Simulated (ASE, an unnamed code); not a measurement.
# How settings change the result for GeNCa3/GeOCa3 superlattice along [110] (50 atoms), part 2 of 3

Aim: see how far forces, energy and pressure of GeNCa3/GeOCa3 superlattice along [110] (50 atoms) move when the settings change, and what each change costs. A setting counts as converged where the r.m.s. difference of forces stays under 1 % of the r.m.s. force.

unnamed code; Kohn-Sham DFT, PBE, PAW (set soft_2), plane waves.

The cell: 10 Ge, 4 N, 30 Ca and 6 O. The cell is under 6 Å thick along one periodic direction. The host structure and its lattice constant were typed by rule, without a check against the phase diagram.

So far. Step 3 (Cutoff 250 eV): Forces differ from the reference by 11 meV/Å r.m.s., 6.6 % of their size, far over a tolerance of 1 %; the energy by +667 meV/atom and the pressure by +1.1 GPa. The setting is coarser than the default on purpose. Step 4 (K-mesh 4×3×2): Forces differ from the reference by 14 meV/Å r.m.s., 8.7 % of their size, far over a tolerance of 1 %; the energy by -3.7 meV/atom.

## 5. Spin polarised

Spin is switched on, but no starting moments are typed.

input.yaml reads:

```yaml
crystal:
  lattice:
    - [4.728, 0.0, 0.0]
    - [0.0, 6.6864, 0.0]
    - [0.0, 0.0, 33.57376]
  atoms:
    [... the 50 atom lines of step 2 ...]
kpoints:
  mp_grid: { grid: [3, 2, 1] }
hamiltonian:
  xc: pbe
scf:
  occupations: { method: fermi_dirac, width: 0.025 }
  lower_state_search: "off"
output:
  forces: true
  stress: true
  populations: true
  dos:
    method: { smearing: { sigma: 0.1 } }
    de: 0.1
    projected:
      site_lists:
        Ca: [Ca]
        Ge: [Ge]
        "N": ["N"]
        O: [O]
        GeNCa3: [0, 1, 2, 3, 4, 5, 6, 7, 8, 9, 10, 11, 12, 13, 14, 15, 18, 19, 46, 47]
        GeOCa3: [16, 17, 20, 21, 22, 23, 24, 25, 26, 27, 28, 29, 30, 31, 32, 33, 34, 35, 36, 37, 38, 39, 40, 41, 42, 43, 44, 45, 48, 49]
  eigenvalues: true
magnetization:
  spin_polarized: true
```

Launch:

```console
$ dft run input.yaml --threads 4 --pin off --max-ram 8192MiB --backend cpu --events-out ev --progress --plain --runs-dir out
```

Numbers of over 12 decimals in the logs are rounded to 6 here.

What it wrote:

```text
[...]
Crystal: 50 atoms, lattice volume = 1061.377 Å³
Basis set: ecut = 420 eV, 20761 PW (Γ), exchange–correlation on 64×90×450 points (8 copies of the dense FFT grid, shifted against one another)
Bands: 298, of which v1, the nominal top of the filled ones, is band 248 counted from 1 (247 counted from 0)
Symmetry: 1 space group operations
[...]
k-points: 4 of 6 (time reversal used)
[...]
SCF iter   1: F=—  HF=-102465.235652 eV  |F-HF|=—  |Δ(HF+E_count)|=         —  Δρ=4.43e-2 (↑4.43e-2 ↓4.43e-2)  dr2=1.33e2  dr2_m=0.00e0  M=0.000 μB ∫|m|=0.000 μB  β_m=0.30  ethr=3.10e-3  ⟨swp⟩=10.2  Hψ=5762  notcnv=0  defer=22
[...]
spin=Collinear: Kerker preconditioning applied to the charge; magnetization (m = ρ↑ − ρ↓) channel mixes plain (no charge-response kernel on spin).
SCF iter   2: F=—  HF=-102448.201446 eV  |F-HF|=—  |Δ(HF+E_count)|=    1.70e1  Δρ=1.59e-2 (↑1.59e-2 ↓1.59e-2)  dr2=4.47e1  dr2_m=0.00e0  M=0.000 μB ∫|m|=0.000 μB  β_m=0.37  ethr=3.10e-3  ⟨swp⟩=3.0  Hψ=1872  notcnv=0  defer=154
SCF iter   3: F=—  HF=-102444.845349 eV  |F-HF|=—  |Δ(HF+E_count)|=    3.36e0  Δρ=8.89e-3 (↑8.89e-3 ↓8.89e-3)  dr2=2.89e1  dr2_m=0.00e0  M=0.000 μB ∫|m|=0.000 μB  β_m=0.61  ethr=3.10e-3  ⟨swp⟩=2.2  Hψ=1651  notcnv=0  defer=154
[...]
SCF iter  31: F=-102442.829517 eV  HF=-102442.829517 eV  |F-HF|=2.49e-8  |Δ(HF+E_count)|=   9.20e-8  Δρ=4.13e-7 (↑4.13e-7 ↓2.70e-7)  dr2=2.74e-8  dr2_m=5.09e-10  M=1.052 μB ∫|m|=1.089 μB  β_m=0.80  ethr=1.39e-11  ⟨swp⟩=2.2  Hψ=7688  notcnv=0
SCF iter  32: F=-102442.829517 eV  HF=-102442.829518 eV  |F-HF|=1.61e-8  |Δ(HF+E_count)|=   1.19e-8  Δρ=2.99e-7 (↑2.99e-7 ↓2.63e-7)  dr2=1.74e-8  dr2_m=1.32e-10  M=1.050 μB ∫|m|=1.087 μB  ethr=5.52e-12  ⟨swp⟩=1.9  Hψ=6975  notcnv=0
SCF 1 converged in 32 iterations: F = -102442.829517 eV  dr2 = 1.74e-8
[...]
SCF converged after 32 iterations
Magnetization: 1.0502 μB (248.5251 up, 247.4749 down)
Absolute magnetization: 1.0904 μB (∫|ρ↑−ρ↓|, with the PAW one-centre terms)
[...]
Per-site moments (μB) at R_I (Å): [(0.105217, 1.364974), (0.00358982, 0.964332), (0.0028809, 0.964332), (0.00846208, 0.976472), (0.00894642, 0.971553), [...]
Free energy (F): -102442.829517 eV
[...]
Internal energy: -102442.788554 eV  (E = F + TS)
E sigma→0 (E₀):  -102442.809036 eV
Entropy (-TS):   -0.040963 eV (-0.819 meV/atom)
Fermi energy:    8.387375 eV
[...]
Σ components = -102442.829517   (vs F -102442.829517, Δ=0.00e0)
--- Forces (eV/Å), atoms counted from 1 ---
  atom   1  Ge     0.08590708    -0.00315186    -0.27234490
  atom   2  N     -0.12217739     0.01988484     0.13098825
  atom   3  Ca     0.16869425    -0.01030830     0.05661419
  atom   4  Ca    -0.07638341    -0.02226728     0.05148768
[...]
atom  50  Ca    -0.04559922    -0.38195426     0.48703538
  max |Σ_I F_I| component: 5.73e-5 eV/Å
--- Stress (GPa, compression-positive) ---
        1.005119      -0.000357       0.005218
       -0.000357       1.505166       0.020568
        0.005218       0.020568       1.268272
  P = ⅓ Tr σ = 1.2595 GPa (12.595 kbar)
--- Band table (eV; the first three rows and the last of 8) ---
[...]
--- Löwdin populations: 50 sites ---
  site symbol       q [e]    m [muB]
     0     Ge     15.8647     0.1963
     1      N      6.7739     0.0049
     2     Ca      8.4638    -0.0018
[...]
49     Ca      8.4757     0.0004
  spilling = 0.021382 (of n_electrons = 496.000000)
```

Run time: 4.3 min. Hardware: 4 threads of Arm Neoverse V2, shared host; peak memory 5.7 GiB; 16 min of CPU time.

The program notes that spin was on with no starting moments.

Keys that differ from the reference: magnetization.spin_polarized = true and scf.lower_state_search = "off".

Forces differ from the reference by 3.7 meV/Å r.m.s., 2.3 % of their size. It took 4.3 min and 32 cycles; the reference's time can't be set against it, since the two runs asked for unlike analyses.

Read from the output:

```yaml
free_energy: -102442.8295 eV
free_energy_per_atom: -2048.8566 eV/atom
scf_cycles: 32
pressure: 1.26 GPa
r_m_s_force_component: 0.1641 eV/Å
longest_force: 0.7697 eV/Å
fermi_energy: 8.387 eV
levels_partly_filled_by_over_2_per_cent: 17
total_moment: 1.05 μB
absolute_moment: 1.09 μB
spilling_of_the_projection: 0.02138
```

Length of the force by element:

| element | coordination | atoms | mean length of the force (eV/Å) | spread | least | most |
| --- | --- | --- | --- | --- | --- | --- |
| Ca | all | 30 | 0.237 | 0.167 | 0.0362 | 0.770 |
| Ge | all | 10 | 0.207 | 0.129 | 0.037 | 0.410 |
| N | all | 4 | 0.257 | 0.106 | 0.131 | 0.390 |
| O | all | 6 | 0.311 | 0.0688 | 0.223 | 0.424 |

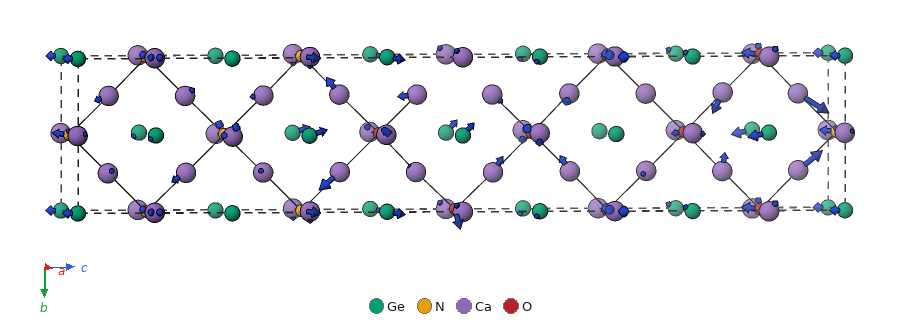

Forces as arrows; the longest in the cell is 0.770 eV/Å. Bonds to atoms that aren't drawn are left out. Some periodic images of atoms are drawn too.

By region:

| region | atoms | mean length of the force (eV/Å) |
| --- | --- | --- |
| GeNCa3 | 20 | 0.211 |
| GeOCa3 | 30 | 0.262 |

Magnetic moments by element:

| element | coordination | atoms | mean moment (μB) | spread | least | most |
| --- | --- | --- | --- | --- | --- | --- |
| Ca | all | 30 | 0.003 | 0.0031 | 1.0e-4 | 0.0091 |
| Ge | all | 10 | 0.0476 | 0.058 | 0.0012 | 0.154 |
| N | all | 4 | 0.002 | 0.0018 | 1.0e-4 | 0.0039 |
| O | all | 6 | -1.0e-4 | 1.0e-4 | -3.0e-4 | 0 |

Density of states as counts of states in windows of 1 eV (from the Fermi level), total and the larger projections:

| from (eV) | to (eV) | total up | total down | GeOCa3 | GeNCa3 | Ge p | O p | Ca s |
| --- | --- | --- | --- | --- | --- | --- | --- | --- |
| -18 | -17 | 2.0 | 2.0 | 3.8 | 0.1 | 0.0 | 0.0 | 0.1 |
| -17 | -13 | 0.0 | 0.0 | 0.0 | 0.0 | 0.0 | 0.0 | 0.0 |
| -13 | -12 | 0.1 | 0.1 | 0.0 | 0.3 | 0.0 | 0.0 | 0.0 |
| -12 | -11 | 3.8 | 3.8 | 0.1 | 7.5 | 0.0 | 0.0 | 0.7 |
| -11 | -10 | 0.0 | 0.0 | 0.0 | 0.1 | 0.0 | 0.0 | 0.0 |
| -10 | -8 | 0.0 | 0.0 | 0.0 | 0.0 | 0.0 | 0.0 | 0.0 |
| -8 | -7 | 7.8 | 6.7 | 10.9 | 3.5 | 0.0 | 0.1 | 2.6 |
| -7 | -6 | 2.2 | 3.3 | 1.0 | 4.4 | 0.0 | 0.0 | 0.5 |
| -6 | -5 | 3.3 | 3.3 | 6.3 | 0.0 | 0.1 | 5.5 | 0.6 |
| -5 | -4 | 13.8 | 13.8 | 26.0 | 0.3 | 0.3 | 24.1 | 1.2 |
| -4 | -3 | 0.9 | 0.9 | 1.7 | 0.0 | 0.0 | 1.6 | 0.0 |
| -3 | -2 | 8.3 | 7.9 | 5.9 | 9.2 | 5.8 | 0.3 | 3.3 |
| -2 | -1 | 14.3 | 14.3 | 15.2 | 10.9 | 14.4 | 0.7 | 3.5 |
| -1 | 0 | 18.1 | 17.7 | 10.6 | 20.2 | 21.7 | 0.1 | 1.1 |
| 0 | 1 | 2.0 | 2.9 | 1.3 | 2.4 | 2.5 | 0.0 | 0.8 |
| 1 | 2 | 11.6 | 11.5 | 5.2 | 0.9 | 0.7 | 0.3 | 4.8 |
| 2 | 3 | 24.4 | 24.0 | 6.6 | 3.4 | 1.3 | 0.4 | 6.9 |

Between -26 and -18 eV lie 288 more states.

The stored curve holds about 437 of the 496 electrons; the rest, give or take the few that broadening carries across the Fermi level, lie in deeper levels below its range.

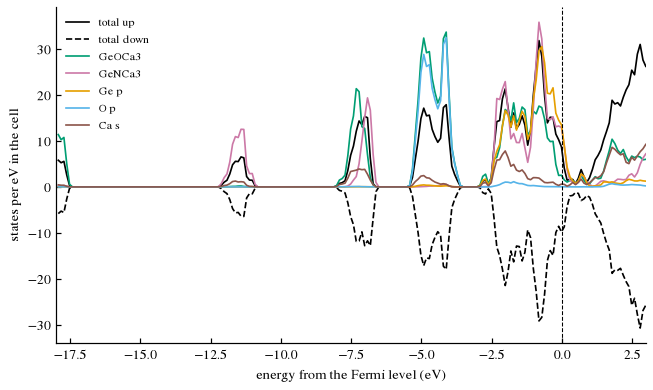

Total and projected density of states, with the broadening of the input. Down spins are drawn downwards.

The levels nearest the highest filled one (over half full), pooled over k-points and spins:

| level less the highest filled one (eV) | occupation |
| --- | --- |
| -0.0514 | 0.933 |
| -0.0184 | 0.788 |
| -0.0148 | 0.764 |
| -0.0114 | 0.737 |
| -0.0037 | 0.674 |
| 0 | 0.641 |
| 0.0146 | 0.499 |
| 0.0264 | 0.383 |
| 0.0274 | 0.374 |
| 0.041 | 0.257 |
| 0.0504 | 0.192 |
| 0.0515 | 0.186 |

## 6. Cutoff 600 eV

A higher cutoff tests whether the basis of the reference is converged. It goes from 420 to 600 eV.

Edit input.yaml of step 5 so:

```diff
@@ -13,3 +13,2 @@
   occupations: { method: fermi_dirac, width: 0.025 }
-  lower_state_search: "off"
 output:
@@ -19,3 +18,3 @@
   dos:
-    method: { smearing: { sigma: 0.1 } }
+    method: { smearing: { sigma: 0.15 } }
     de: 0.1
@@ -30,3 +29,3 @@
   eigenvalues: true
-magnetization:
-  spin_polarized: true
+basis:
+  ecutwfc: "600 eV"
```

What it wrote:

```text
[...]
Crystal: 50 atoms, lattice volume = 1061.377 Å³
Basis set: ecut = 600 eV, 35495 PW (Γ), exchange–correlation on 80×108×540 points (8 copies of the dense FFT grid, shifted against one another)
Bands: 298, of which v1, the nominal top of the filled ones, is band 248 counted from 1 (247 counted from 0)
Symmetry: 1 space group operations
[...]
k-points: 4 of 6 (time reversal used)
[...]
SCF iter   1: F=—  HF=-102442.953072 eV  |F-HF|=—  |Δ(HF+E_count)|=         —  Δρ=2.67e-3  dr2=1.13e0  ethr=1.77e-3  ⟨swp⟩=9.8  Hψ=5534  notcnv=0  defer=62
[...]
SCF iter  15: F=—  HF=-102442.895625 eV  |F-HF|=—  |Δ(HF+E_count)|=   2.00e-8  Δρ=2.40e-6  dr2=1.95e-7  ethr=1.18e-10  ⟨swp⟩=2.5  Hψ=1723  notcnv=0  defer=161
SCF iter  16: F=-102442.895625 eV  HF=-102442.895625 eV  |F-HF|=6.06e-8  |Δ(HF+E_count)|=   1.38e-8  Δρ=1.38e-6  dr2=6.94e-8  ethr=2.02e-11  ⟨swp⟩=13.5  Hψ=5198  notcnv=0
SCF 1 converged in 16 iterations: F = -102442.895625 eV  dr2 = 6.94e-8
[...]
SCF converged after 16 iterations
Free energy (F): -102442.895625 eV
[...]
Internal energy: -102442.848350 eV  (E = F + TS)
E sigma→0 (E₀):  -102442.871987 eV
Entropy (-TS):   -0.047276 eV (-0.946 meV/atom)
Fermi energy:    8.380393 eV
[...]
Σ components = -102442.895625   (vs F -102442.895625, Δ=0.00e0)
--- Forces (eV/Å), atoms counted from 1 ---
  atom   1  Ge     0.08464995    -0.00287175    -0.26722670
  atom   2  N     -0.11852944     0.02118332     0.13035578
  atom   3  Ca     0.16708900    -0.01114812     0.05591063
  atom   4  Ca    -0.07350638    -0.01537737     0.03463198
[...]
atom  50  Ca    -0.04539556    -0.37849202     0.48604663
  max |Σ_I F_I| component: 2.61e-5 eV/Å
--- Stress (GPa, compression-positive) ---
        0.999145      -0.000103       0.005516
       -0.000103       1.498345       0.022710
        0.005516       0.022710       1.273015
  P = ⅓ Tr σ = 1.2568 GPa (12.568 kbar)
--- Band table (eV) ---
[...]
--- Löwdin populations: 50 sites ---
  site symbol       q [e]
     0     Ge     15.8667
     1      N      6.7729
     2     Ca      8.4639
[...]
49     Ca      8.4754
  spilling = 0.021395 (of n_electrons = 496.000000)
```

Wall time 2.2 min (4 threads); peak memory 5.4 GiB.

The program notes that it cut back its work space to fit the memory limit.

Forces differ from the reference by 0.039 meV/Å r.m.s., 0.024 % of their size, well within a tolerance of 1 %; the energy by -1.4 meV/atom.

## 7. Accuracy high

The program's preset is set to high. The cutoff stays at 420 eV, so this doesn't test the plane-wave basis.

Edit input.yaml of step 6 so:

```diff
@@ -16,5 +16,5 @@
   stress: true
-  populations: true
+  populations: intrinsic
   dos:
-    method: { smearing: { sigma: 0.15 } }
+    method: { smearing: { sigma: 0.08 } }
     de: 0.1
@@ -29,3 +29,2 @@
   eigenvalues: true
-basis:
-  ecutwfc: "600 eV"
+accuracy: high
```

What it wrote:

```text
[...]
Crystal: 50 atoms, lattice volume = 1061.377 Å³
Basis set: ecut = 420 eV, 20761 PW (Γ), exchange–correlation on 72×108×512 points (8 copies of the dense FFT grid, shifted against one another)
Bands: 298, of which v1, the nominal top of the filled ones, is band 248 counted from 1 (247 counted from 0)
Symmetry: 1 space group operations
[...]
k-points: 4 of 6 (time reversal used)
[...]
SCF iter   1: F=—  HF=-102442.885228 eV  |F-HF|=—  |Δ(HF+E_count)|=         —  Δρ=2.67e-3  dr2=1.13e0  ethr=1.77e-3  ⟨swp⟩=10.2  Hψ=5693  notcnv=0  defer=43
[...]
SCF iter  20: F=—  HF=-102442.827269 eV  |F-HF|=—  |Δ(HF+E_count)|=  1.75e-10  Δρ=9.86e-8  dr2=5.17e-10  ethr=1.00e-12  ⟨swp⟩=4.0  Hψ=2850  notcnv=0
SCF iter  21: F=-102442.827269 eV  HF=-102442.827269 eV  |F-HF|=3.06e-10  |Δ(HF+E_count)|=  2.91e-11  Δρ=5.14e-8  dr2=2.73e-10  ethr=1.00e-12  ⟨swp⟩=3.2  Hψ=2484  notcnv=0
SCF 1 converged in 21 iterations: F = -102442.827269 eV  dr2 = 2.73e-10
[...]
SCF converged after 21 iterations
Free energy (F): -102442.827269 eV
[...]
Internal energy: -102442.779996 eV  (E = F + TS)
E sigma→0 (E₀):  -102442.803633 eV
Entropy (-TS):   -0.047273 eV (-0.945 meV/atom)
Fermi energy:    8.380344 eV
[...]
Σ components = -102442.827269   (vs F -102442.827269, Δ=0.00e0)
--- Forces (eV/Å), atoms counted from 1 ---
  atom   1  Ge     0.08468151    -0.00286556    -0.26718727
  atom   2  N     -0.11858974     0.02115222     0.13049375
  atom   3  Ca     0.16714662    -0.01114936     0.05585814
  atom   4  Ca    -0.07351858    -0.01533783     0.03455741
[...]
atom  50  Ca    -0.04540362    -0.37857741     0.48619537
  max |Σ_I F_I| component: 9.89e-6 eV/Å
--- Stress (GPa, compression-positive) ---
        0.997164      -0.000103       0.005520
       -0.000103       1.496026       0.022726
        0.005520       0.022726       1.270821
  P = ⅓ Tr σ = 1.2547 GPa (12.547 kbar)
--- Band table (eV) ---
[...]
--- intrinsic populations: 50 sites ---
  site symbol       q [e]
     0     Ge     16.3590
     1      N      7.3481
     2     Ca      8.4842
[...]
49     Ca      8.4966
  spilling = 0.000000 (of n_electrons = 496.000000)
```

The job ended after 1.9 min (4 threads; peak memory 4.4 GiB).

Forces differ from the reference by 0.03 meV/Å r.m.s., 0.018 % of their size, well within a tolerance of 1 %.

## 8. RPW86 exchange with PBE correlation+rVV10

The model changes to rPW86 exchange with PBE correlation+rVV10: the semilocal functional is swapped along with the treatment of dispersion, so the differences belong to both.

This step: Kohn-Sham DFT, rPW86 exchange with PBE correlation+rVV10, PAW (set soft_2), plane waves (unnamed code).

Edit input.yaml of step 7 so:

```diff
@@ -10,3 +10,4 @@
 hamiltonian:
-  xc: pbe
+  xc: { exchange: rpw86, correlation: pbe }
+  dispersion: rvv10
 scf:
@@ -18,3 +19,3 @@
   dos:
-    method: { smearing: { sigma: 0.08 } }
+    method: { smearing: { sigma: 0.15 } }
     de: 0.1
@@ -29,2 +30 @@
   eigenvalues: true
-accuracy: high
```

What it wrote:

```text
[...]
Crystal: 50 atoms, lattice volume = 1061.377 Å³
Basis set: ecut = 420 eV, 20761 PW (Γ), exchange–correlation on 72×100×512 points (8 copies of the dense FFT grid, shifted against one another)
Bands: 298, of which v1, the nominal top of the filled ones, is band 248 counted from 1 (247 counted from 0)
Symmetry: 1 space group operations
[...]
k-points: 4 of 6 (time reversal used)
[... 5 lines on functional and potentials left out ...]
rVV10 density: all electrons in the spheres
[...]
SCF iter   1: F=—  HF=-103287.467586 eV  |F-HF|=—  |Δ(HF+E_count)|=         —  Δρ=6.85e-3  dr2=1.35e0  ethr=1.77e-3  ⟨swp⟩=10.0  Hψ=5632  notcnv=0  defer=59
[...]
SCF iter  16: F=—  HF=-103287.333373 eV  |F-HF|=—  |Δ(HF+E_count)|=   2.72e-8  Δρ=2.31e-6  dr2=1.76e-7  ethr=1.10e-10  ⟨swp⟩=2.0  Hψ=1314  notcnv=0  defer=161
SCF iter  17: F=-103287.333373 eV  HF=-103287.333373 eV  |F-HF|=3.33e-8  |Δ(HF+E_count)|=   1.86e-8  Δρ=9.32e-7  dr2=4.04e-8  ethr=2.02e-11  ⟨swp⟩=13.5  Hψ=5480  notcnv=0
SCF 1 converged in 17 iterations: F = -103287.333373 eV  dr2 = 4.04e-8
[...]
SCF converged after 17 iterations
Free energy (F): -103287.333373 eV
[...]
Internal energy: -103287.285591 eV  (E = F + TS)
E sigma→0 (E₀):  -103287.309482 eV
Entropy (-TS):   -0.047782 eV (-0.956 meV/atom)
Fermi energy:    8.409463 eV
[...]
Σ components = -103287.333373   (vs F -103287.333373, Δ=0.00e0)
--- Forces (eV/Å), atoms counted from 1 ---
  atom   1  Ge     0.08649477    -0.00241899    -0.26544238
  atom   2  N     -0.13015241     0.01630926     0.13989840
  atom   3  Ca     0.18022418    -0.01397580     0.05852341
  atom   4  Ca    -0.07349099    -0.02106222     0.03325545
[...]
atom  50  Ca    -0.04616183    -0.33879297     0.45658780
  max |Σ_I F_I| component: 7.22e-4 eV/Å
--- Stress (GPa, compression-positive) ---
        0.966241       0.000016       0.005377
        0.000016       1.472282       0.022001
        0.005377       0.022001       1.260642
  P = ⅓ Tr σ = 1.2331 GPa (12.331 kbar)
--- Band table (eV) ---
[...]
--- intrinsic populations: 50 sites ---
  site symbol       q [e]
     0     Ge     16.3582
     1      N      7.3508
     2     Ca      8.4834
[...]
49     Ca      8.4972
  spilling = 0.000000 (of n_electrons = 496.000000)
```

It took 1.8 min on 4 threads; peak memory 4.6 GiB; 5.8 min of CPU time.

Keys that differ from the reference: hamiltonian.dispersion = "rvv10", hamiltonian.xc removed, hamiltonian.xc.correlation = "pbe" and hamiltonian.xc.exchange = "rpw86".

Forces differ from the reference by 11 meV/Å r.m.s., 6.6 % of their size; the pressure by -0.021 GPa.

## 9. The ladder side by side

Each row is set against the plane-wave reference (Kohn-Sham DFT, PBE, PAW (set soft_2), plane waves; r.m.s. force component 0.164 eV/Å). Energies are set beside the reference only for runs with its functional, potentials and electron count. The program adds a Pulay correction for the finite basis to its stress, so pressure follows the cutoff otherwise than in a code without one. Times are for 4 threads of Arm Neoverse V2, shared host. The reference's time includes ELF and grids, which some other runs skip.

| run | Δ force, r.m.s. (meV/Å) | share of r.m.s. force (%) | Δ energy (meV/atom) | Δ pressure (GPa) | cycles | time | host memory (GiB) |
| --- | --- | --- | --- | --- | --- | --- | --- |
| reference | - | - | - | - | 16 | 93 s | 4.4 |
| cutoff 250 eV | 10.7 | 6.56 | 667 | 1.06 | 16 | 52 s | 2.3 |
| k-mesh 4×3×2 | 14.3 | 8.75 | -3.66 | 0.0084 | 17 | 4.8 min | 6.6 |
| spin polarised | 3.69 | 2.25 | -0.045 | 0.0049 | 32 | 4.3 min | 5.7 |
| cutoff 600 eV | 0.039 | 0.0238 | -1.37 | 0.0022 | 16 | 2.2 min | 5.4 |
| accuracy high | 0.03 | 0.0182 | 0 | 1.0e-4 | 21 | 1.9 min | 4.4 |
| rPW86 exchange with PBE correlation+rVV10 | 10.7 | 6.57 | - | -0.0215 | 17 | 1.8 min | 4.6 |

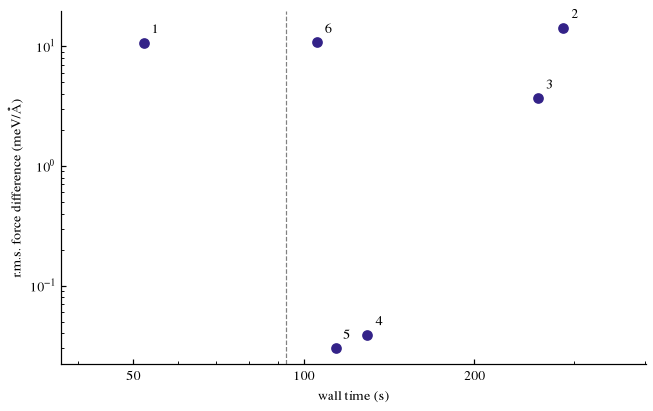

Force difference from the reference against wall time; the dashed line marks the reference's time. Points: 1 cutoff 250 eV; 2 k-mesh 4×3×2; 3 spin polarised; 4 cutoff 600 eV; 5 accuracy high; 6 rPW86 exchange with PBE correlation+rVV10.

[end of part 2 of 3]

[Logs are printed without paths, hosts, clocks, repeated set-up lines and the standing remarks that a program may print on its own settings, such as how far it seeks lower states.]

[Hosts, paths, dates, database ids (printed as entryN), source tags and the programs' standing remarks are cut or masked in the printed files.]
